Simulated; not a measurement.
# C₂H₄OS: single-point calculation

System: C₂H₄OS.
Method: RKS B3LYP-D4/def2-TZVPP.

The geometry comes from this level: PBE0-D4/def2-TZVP.

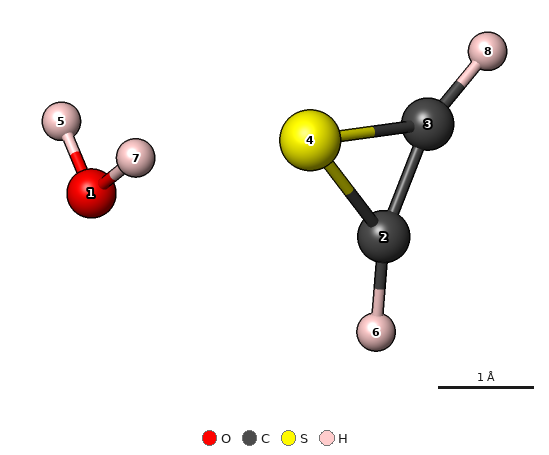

The structure as given in the input (ball-and-stick view, seen at a tilt; atoms are numbered from 1 in the order of the input). Bond lengths as drawn: C–C 1.27 Å, C–H 1.07 Å, C–S 1.83 Å and H–O 0.96 to 0.97 Å.

Input file
```yaml
crystal:
  periodic: [false, false, false]
  atoms:
    - {symbol: O, position_ang: [-1.720496, 1.111236, 1.446850]}
    - {symbol: C, position_ang: [-0.177406, -0.678015, -0.782520]}
    - {symbol: C, position_ang: [1.033327, -0.331595, -0.608176]}
    - {symbol: S, position_ang: [0.428292, -1.279160, 0.839703]}
    - {symbol: H, position_ang: [-1.374929, 1.914811, 1.840138]}
    - {symbol: H, position_ang: [-1.096406, -0.696477, -1.338896]}
    - {symbol: H, position_ang: [-1.022824, 0.449010, 1.574145]}
    - {symbol: H, position_ang: [1.935998, 0.161502, -0.919040]}
basis:
  gaussian: {orbitals: def2-TZVPP}
hamiltonian: {xc: {name: B3LYP}, dispersion: d4}
```

Run on 2 threads of Arm Neoverse V2, 95 GiB of memory available, shared host.

Command:
```bash
dft run in.yaml --threads 2 --pin off --events-out ev --progress --plain --max-ram 4352MiB
```

The program's output
```
Functional definition: B3LYP
  name "B3LYP"
  cite "Stephens, Devlin, Chabalowski & Frisch, J. Phys. Chem. 98, 11623 (1994) doi:10.1021/j100096a001"
  cite "Becke, Phys. Rev. A 38, 3098 (1988) doi:10.1103/PhysRevA.38.3098"
  cite "Lee, Yang & Parr, Phys. Rev. B 37, 785 (1988) doi:10.1103/PhysRevB.37.785"
  cite "Vosko, Wilk & Nusair, Can. J. Phys. 58, 1200 (1980) doi:10.1139/p80-159"
  parameter a0 = 0.2
  parameter ax = 0.72
  parameter ac = 0.81
  exchange = (1 - a0 - ax)*slater_x + ax*b88_x + a0*exact_x
  correlation = (1 - ac)*vwn_rpa_c + ac*lyp_c
1043 factors; their error is unknown
mean field evaluation 1: about -15011.4809 eV, gradient 7.3e1 eV
mean field evaluation 2: about -14994.2747 eV, gradient 1.1e2 eV
mean field evaluation 4: about -15021.5123 eV, gradient 4.6e0 eV
mean field evaluation 8: about -15021.5621 eV, gradient 1.2e-1 eV
mean field evaluation 16: about -15021.5721 eV, gradient 7.9e-5 eV
mean field -15021.57212566 eV, -552.0325936308 hartree, gradient 7.9e-5 eV, S^2 0.000000; 0 other end points of the search recorded, 0 dependent functions left out
reference -15021.57236752 eV, -552.0326025190 hartree; 20, 20 occupied and 171, 171 virtual orbitals, 1043 factors
Total energy: -15021.78484797 eV, -552.0404110314 hartree
```

Key numbers

```json
{"quantity": "outcome", "value": "converged"}
{"quantity": "total energy", "value": "−15021.7848 eV"}
{"quantity": "mean-field energy", "value": "−15021.5724 eV"}
{"quantity": "dispersion energy", "value": "−0.2125 eV"}
{"quantity": "SCF solution under orbital rotations", "value": "stable"}
{"quantity": "wall time", "value": "2.7 s (CPU time 5.2 s)"}
{"quantity": "peak memory", "value": "0.38 GiB"}
```
